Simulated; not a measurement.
System: Sr₂ScI₅, space group P4/mmm (No. 123), 8 atoms in the cell.

```xyz
8
Lattice="5.4800 0.0000 0.0000 0.0000 5.4800 0.0000 0.0000 0.0000 9.6986" Properties=species:S:1:pos:R:3 pbc="T T T"
Sr    0.0000    0.0000    0.0000
Sr    2.7400    2.7400    4.8493
Sc    0.0000    0.0000    4.8493
I     0.0000    2.7400    2.9713
I     2.7400    0.0000    6.7273
I     2.7400    0.0000    2.9713
I     0.0000    2.7400    6.7273
I     2.7400    2.7400    0.0000
```

Method: DFT PBE, scalar-relativistic, plane waves, PAW, spin-polarised, 8×8×4 k mesh, 420 eV cutoff, Gaussian smearing of 0.1 eV.

What does the calculation give for the electronic structure? The path is Γ–X–M–Γ–Z–R–A–Z|X–R|M–A.

A metal: 2 spin-up and 1 spin-down bands cross the Fermi level along this path. At M the nearest levels lie 0.40 eV below and 0.47 eV above the Fermi level. The density of states at the Fermi level isn't well fixed here: it changes fast, and within 0.3 eV it runs from 1.3 to 4.6 per eV and cell. The two spin channels differ: the cell has a net moment of 1.7 μB, with spin up in the majority.

The structure is an invented one, so it need not be a known or stable phase.

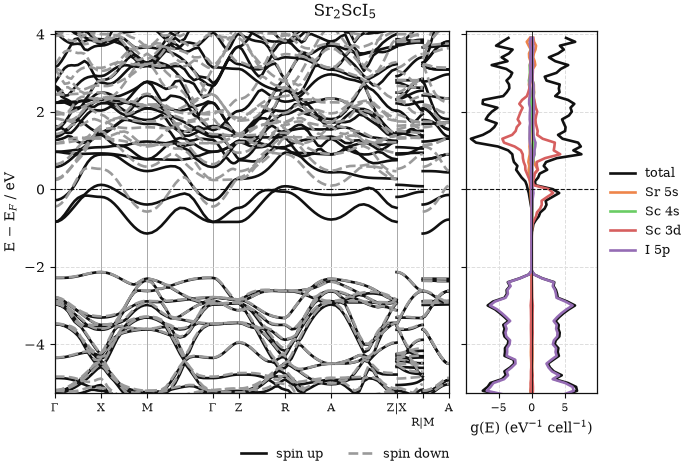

Band structure and density of states. Energies are counted from the Fermi level. The partial curves are projected on Löwdin-orthogonalised atomic shells; they sum to less than the total at higher energies, where shells without a projector contribute. Spin-down states are drawn negative.

Timing: the run behind this (8 atoms in its input, 3 SCF iterations) needed 8.9 min of wall time on one thread of Arm Neoverse V1, with a peak memory of 1.5 GiB. Command: `dft run input.yaml --threads 1 --pin off --max-ram 2560MiB --backend cpu --events-out ev --progress --plain --runs-dir out`. The host was shared, and the program was a development build.
